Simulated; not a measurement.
# CHAlS (singlet): wave-function methods side by side at distance Al2–S3 = 2.174 Å, cc-pVDZ, part 2 of 2

Gaussian basis; cc-pVDZ, core rule «outside noble gas», up to 11 orbitals frozen.

## Step 11: CASSCF and MRCISD+Q, 8 electrons in 8 orbitals

in.yaml

```yaml
crystal:
  periodic: [false, false, false]
  atoms:
    - {symbol: C, position_ang: [0.000003, -0.348010, 1.352512]}
    - {symbol: Al, position_ang: [0.000047, -0.058293, -0.574392]}
    - {symbol: S, position_ang: [0.000005, -0.161660, -2.745934]}
    - {symbol: H, position_ang: [-0.000054, 0.567962, 1.967815]}
basis:
  gaussian: {orbitals: cc-pVDZ}
correlation: {method: fic_mrcisd_q, electrons: outside_noble_gas, active_space: {window: {electrons: 8, orbitals: 8}}}
```

Command:

```sh
dft run in.yaml --threads 1 --pin off --events-out ev --progress --plain --max-ram 2393MiB
```

Log:

```text
Functional definition: HF
  name "HF"
  cite "Fock, Z. Phys. 61, 126 (1930) doi:10.1007/BF01340294"
  parent pbe
  exchange = exact_x
  correlation = 0
551 factors; integrals over basis functions are off by at most 6.3e-4 eV
mean field evaluation 1: about -18440.0431 eV, gradient 2.5e1 eV
mean field evaluation 2: about -18440.0684 eV, gradient 2.5e1 eV
mean field evaluation 4: about -18443.0044 eV, gradient 2.9e0 eV
mean field evaluation 8: about -18443.0944 eV, gradient 2.5e-1 eV
mean field evaluation 16: about -18443.0956 eV, gradient 3.7e-6 eV
mean field evaluation 32: about -18442.3393 eV, gradient 7.6e0 eV
mean field -18443.09561801 eV, -677.7712627828 hartree, gradient 3.7e-6 eV, S^2 0.000000; 4 other end points of the search recorded, 0 dependent functions left out; unrestricted orbitals would lower it
reference -18443.09561801 eV, -677.7712627828 hartree; 18, 18 occupied and 37, 37 virtual orbitals, 551 factors
state -18445.33059850 eV, -677.8533968006 hartree
contracted CI cycle   1: correlation 0.00000000 eV, 0.0000000000 hartree, residual 1.99e1 eV
contracted CI cycle   2: correlation -5.89982533 eV, -0.2168145817 hartree, residual 3.68e0 eV
contracted CI cycle   3: correlation -6.14029387 eV, -0.2256516376 hartree, residual 1.20e0 eV
contracted CI cycle   4: correlation -6.16937964 eV, -0.2267205201 hartree, residual 5.11e-1 eV
contracted CI cycle   5: correlation -6.17501529 eV, -0.2269276265 hartree, residual 2.58e-1 eV
contracted CI cycle   6: correlation -6.17652310 eV, -0.2269830372 hartree, residual 1.34e-1 eV
contracted CI cycle   7: correlation -6.17690812 eV, -0.2269971866 hartree, residual 6.91e-2 eV
contracted CI cycle   8: correlation -6.17700751 eV, -0.2270008389 hartree, residual 3.47e-2 eV
contracted CI cycle   9: correlation -6.17703108 eV, -0.2270017052 hartree, residual 1.56e-2 eV
contracted CI cycle  10: correlation -6.17703603 eV, -0.2270018873 hartree, residual 6.93e-3 eV
contracted CI cycle  11: correlation -6.17703696 eV, -0.2270019214 hartree, residual 3.24e-3 eV
contracted CI cycle  12: correlation -6.17703715 eV, -0.2270019284 hartree, residual 1.60e-3 eV
state -18445.33059850 eV, -677.8533968006 hartree; corrected -18452.20779852 eV, -678.1061292398 hartree
state -18445.23820213 eV, -677.8500012968 hartree
contracted CI cycle   1: correlation 0.00000000 eV, 0.0000000000 hartree, residual 1.96e1 eV
contracted CI cycle   2: correlation -5.90273127 eV, -0.2169213731 hartree, residual 3.85e0 eV
contracted CI cycle   3: correlation -6.16508616 eV, -0.2265627375 hartree, residual 1.20e0 eV
contracted CI cycle   4: correlation -6.19635709 eV, -0.2277119230 hartree, residual 5.18e-1 eV
contracted CI cycle   5: correlation -6.20317094 eV, -0.2279623274 hartree, residual 2.81e-1 eV
contracted CI cycle   6: correlation -6.20511421 eV, -0.2280337413 hartree, residual 1.43e-1 eV
contracted CI cycle   7: correlation -6.20556434 eV, -0.2280502832 hartree, residual 7.08e-2 eV
contracted CI cycle   8: correlation -6.20567017 eV, -0.2280541724 hartree, residual 3.49e-2 eV
contracted CI cycle   9: correlation -6.20569627 eV, -0.2280551314 hartree, residual 1.57e-2 eV
contracted CI cycle  10: correlation -6.20570214 eV, -0.2280553474 hartree, residual 7.55e-3 eV
contracted CI cycle  11: correlation -6.20570346 eV, -0.2280553957 hartree, residual 3.78e-3 eV
contracted CI cycle  12: correlation -6.20570377 eV, -0.2280554071 hartree, residual 1.90e-3 eV
contracted CI cycle  13: correlation -6.20570384 eV, -0.2280554099 hartree, residual 9.42e-4 eV
state -18445.23820213 eV, -677.8500012968 hartree; corrected -18452.21646602 eV, -678.1064477647 hartree
state -18445.23820213 eV, -677.8500012968 hartree; corrected -18452.21646602 eV, -678.1064477647 hartree
WARN: the results are in doubt because another end's mean lies 0.092 eV lower, and its corrected mean 0.009 eV higher
Total energy: -18452.21646602 eV, -678.1064477647 hartree
In doubt: another end's mean lies 0.092 eV lower, and its corrected mean 0.009 eV higher
```

It took 19 s on 1 thread of Arm Neoverse V1, shared host; peak memory 0.31 GiB.

From the report: 4,900 determinants; active occupations 1.98, 1.97, 1.96, 1.95, 0.05, 0.04, 0.04, 0.02. The program marks this result as in doubt; its last lines say why.

## Step 12: CASSCF and NEVPT2, 8 electrons in 8 orbitals

Changes to in.yaml since step 11:

```diff
@@ -9,2 +9,2 @@
   gaussian: {orbitals: cc-pVDZ}
-correlation: {method: fic_mrcisd_q, electrons: outside_noble_gas, active_space: {window: {electrons: 8, orbitals: 8}}}
+correlation: {method: sc_nevpt2, electrons: outside_noble_gas, active_space: {window: {electrons: 8, orbitals: 8}}}
```

Same command.

Log, shortened:

```text
Functional definition: HF
  name "HF"
  cite "Fock, Z. Phys. 61, 126 (1930) doi:10.1007/BF01340294"
  parent pbe
[...]
551 factors; integrals over basis functions are off by at most 6.3e-4 eV
[...]
mean field -18443.09561801 eV, -677.7712627828 hartree, gradient 3.7e-6 eV, S^2 0.000000; 4 other end points of the search recorded, 0 dependent functions left out; unrestricted orbitals would lower it
reference -18443.09561801 eV, -677.7712627828 hartree; 18, 18 occupied and 37, 37 virtual orbitals, 551 factors
state -18445.33059850 eV, -677.8533968006 hartree
state -18445.33059850 eV, -677.8533968006 hartree; corrected -18450.82139749 eV, -678.0551799418 hartree
state -18445.23820213 eV, -677.8500012968 hartree
state -18445.23820213 eV, -677.8500012968 hartree; corrected -18450.73293353 eV, -678.0519289512 hartree
state -18445.33059850 eV, -677.8533968006 hartree; corrected -18450.82139749 eV, -678.0551799418 hartree
the orbitals are reached from a further start. From the first start the search ends at -18445.23809672 eV, -677.8499974231 hartree
Total energy: -18450.82139749 eV, -678.0551799418 hartree
```

Run time: 13 s. Hardware: 1 thread of Arm Neoverse V1, shared host.

From the report: 4,900 determinants; active occupations 1.97, 1.96, 1.95, 1.93, 0.08, 0.04, 0.04, 0.04.

## Step 13: All levels against the top one

No level here is safe as a reference; RCCSDT(Q) serves as a yardstick only. Rows without a time come out of other runs: HF, MP2 and CCSD of CCSD(T), CCSDT of CCSDT(Q), CASSCF and MRCISD of the multireference runs.

Differences are taken before rounding.

| method | energy from the lowest RHF (meV) | from RCCSDT(Q) (meV) | time |
| --- | --- | --- | --- |
| RHF | 0.0 | +9540.0 |  |
| UHF | -886.7 | +8653.4 |  |
| RMP2 | -7703.6 | +1836.4 |  |
| UMP2 | -8156.6 | +1383.4 |  |
| CISD | -7708.1 | +1832.0 | 2.6 s |
| RCCSD | -8801.6 | +738.5 |  |
| UCCSD | -9227.2 | +312.8 |  |
| RCCSD(T) | -9263.8 | +276.3 | 2.1 s |
| UCCSD(T) | -9669.2 | -129.1 | 22 s |
| BCCD(T) | -9254.3 | +285.7 | 2.3 s |
| RCCSDT | -9377.6 | +162.4 |  |
| UCCSDT | -9941.9 | -401.8 |  |
| RCCSDT(Q) | -9540.0 | 0 | 65 s |
| UCCSDT(Q) | -10074.3 | -534.3 | 5.9 min |
| CASSCF pair | -519.1 | +9020.9 |  |
| MRCISD pair | -7886.8 | +1653.2 |  |
| MRCISD+Q pair | -8962.9 | +577.2 | 3.9 s |
| CASSCF frontier | -2235.0 | +7305.1 |  |
| NEVPT2 frontier | -7725.8 | +1814.3 | 13 s |

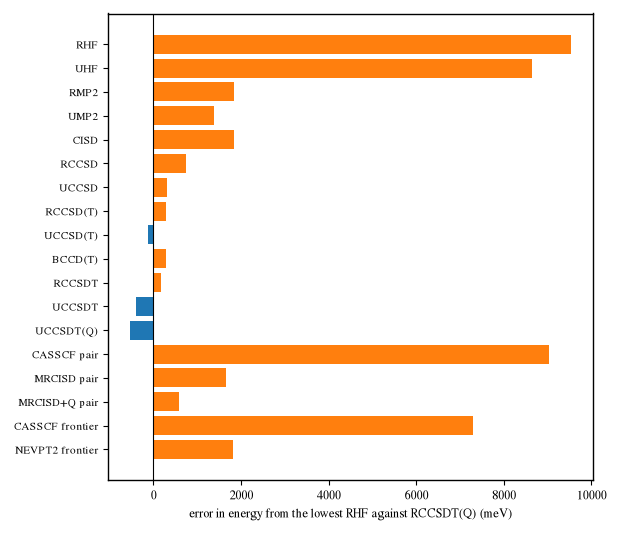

How far each level lands from RCCSDT(Q).

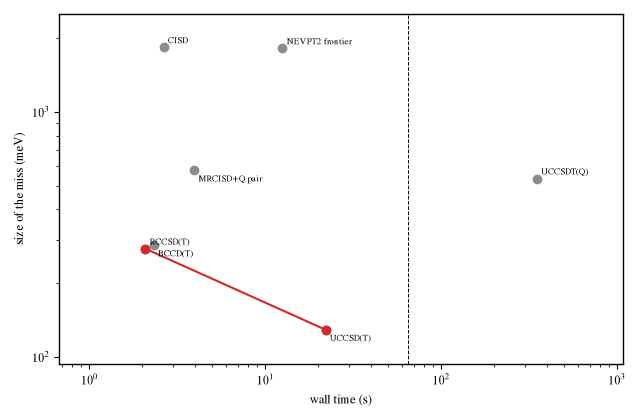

Miss against cost. Red marks the levels that no quicker level drawn beats (of those quicker than the yardstick), and the dashed line is the time of RCCSDT(Q). Times are from a shared host.

Not comparable, so not listed: CASSCF and NEVPT2, 2 electrons in 2 orbitals; CASSCF and MRCISD+Q, 8 electrons in 8 orbitals (they don't share determinant, frozen orbitals or solution with the rows shown, or repeat one).

The program flags UCCSD(T), UCCSDT(Q) as in doubt (see the logs), so those rows may rest on another solution; read them beside their warnings.

## Step 14: What came out

The summary covers parts 1 to 2.

| quantity | value |
| --- | --- |
| RCCSDT(Q) below the RHF energy | -9.5400 eV |
| RMP2 from RCCSDT(Q) | +1836.4 meV |
| UMP2 from RCCSDT(Q) | +1383.4 meV |
| RCCSD from RCCSDT(Q) | +738.5 meV |
| RCCSD(T) from RCCSDT(Q) | +276.3 meV |
| UCCSD(T) from RCCSDT(Q) | -129.1 meV |
| UCCSDT(Q) from RCCSDT(Q) | -534.3 meV |
| MRCISD+Q pair from RCCSDT(Q) | +577.2 meV |
| NEVPT2 frontier from RCCSDT(Q) | +1814.3 meV |
| T1 diagnostic | 0.052 |

What this shows: RCCSD(T) lands +276.3 meV from the yardstick (2.9 % of the correlation energy). CCSD(T) misses by +276.3 meV on the restricted determinant and by -129.1 meV on the unrestricted one; the two need not hold the same state or core. Warnings: restricted reference is unstable; spin contamination; large T1 diagnostic.
